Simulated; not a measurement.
## Electronic structure of TiAl in real space

Input

```
crystal:
  lattice:
    - [2.869692414, 0.0, 0.0]
    - [0.0, 2.869692414, 0.0]
    - [0.0, 0.0, 3.9834200398]
  atoms:
    - { symbol: Ti, position: [0.0, 0.0, 0.0] }
    - { symbol: Al, position: [0.5, 0.5, 0.5] }
basis:
  ecutwfc: 520.0
kpoints:
  mp_grid: { grid: [18, 18, 12] }
hamiltonian:
  xc: pbesol
  pseudopotentials: { kind: paw, paw: { folder: soft_1 } }
scf:
  occupations: { method: gaussian, width: 0.15 }
output:
  forces: true
  stress: true
  eigenvalues: true
  write_density: true
  write_potential: true
  elf: true
  volumetric_format: npy
```

Command:

```sh
dft run input.yaml --threads 1 --pin off --max-ram 2048MiB --backend cpu --events-out ev --progress --plain --runs-dir out
```

Below, planes, directions and counts refer to the conventional cell (a = 2.87 Å, b = 2.87 Å, c = 3.98 Å, α = 90.00°, β = 90.00°, γ = 90.00°).

Space group P4/mmm; computed pressure about −4 GPa in this cell; computed without spin polarisation; PAW files of the earlier set (soft_1).

Computed with an electronic-structure code, DFT PBEsol, scalar-relativistic, plane waves, PAW.

Core electrons are frozen (PAW), and the valence fields are smoothed inside the atomic spheres.

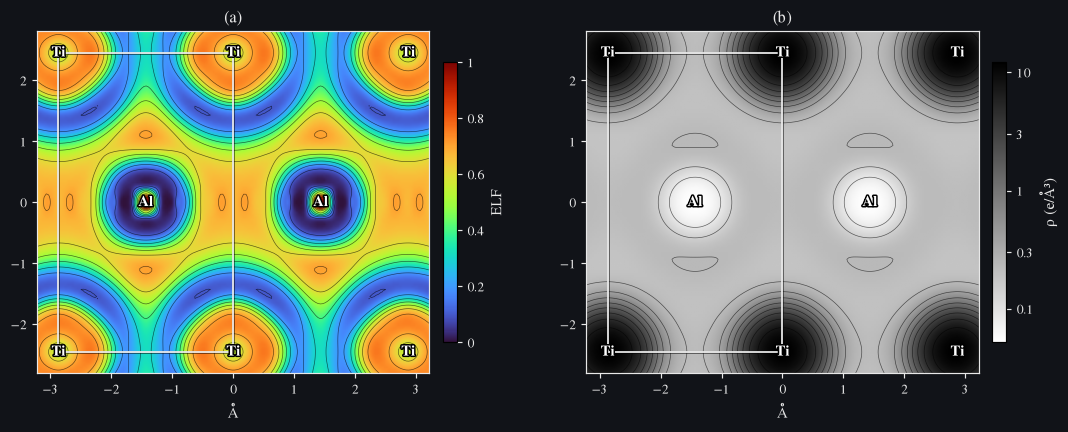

Figure 1. (a) electron localisation function; (b) valence pseudo-density on the (101) plane of the conventional cell.

Question: Read the bonding off the picture.

Answer:
- The plane passes through Ti and Al nuclei.
- Ti–Al (2.84 Å): ρ at the midpoint is about 0.2 e/Å³; the ELF is about 0.35 at the midpoint.
- Ti–Ti (2.87 Å): the density is about 0.22 e/Å³ at the midpoint; the ELF is about 0.30 at the midpoint.
- Al–Al (2.87 Å): the density is about 0.22 e/Å³ at the midpoint; the ELF peaks at about 0.70 between the atoms.
- Between the atoms the lowest density in this plane is 0.18 e/Å³.
- The features right at Ti lie inside the PAW spheres, where the map follows smoothed inner orbitals and isn't to be read closely.

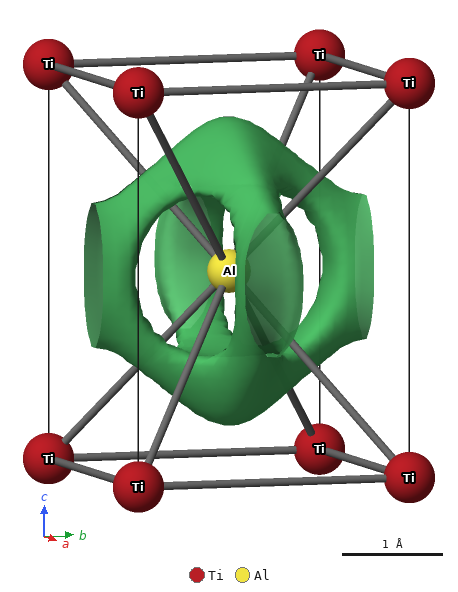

Figure 2. Isosurface of the ELF at 0.65 (green), seen slightly off an axis. Only the valence region is drawn (cores and ρ < 0.01 e/Å³ removed). Sticks mark near contacts.

Question: Describe the localisation domains.

Answer: The ELF exceeds this value in sheets that run through the cell in two directions, counted in one cell of 2 atoms. Regions shared between cells count once.

Question: Does the calculation make it a metal, or give it a gap?

Answer: It is metallic or semimetallic at this level of theory: no gap opens.

Time and hardware: the PBEsol single point behind this (2 atoms in its input) took 28 s of wall time on one thread of Arm Neoverse N1, with a peak memory of 0.44 GiB. The host was shared, and the program was a development build.
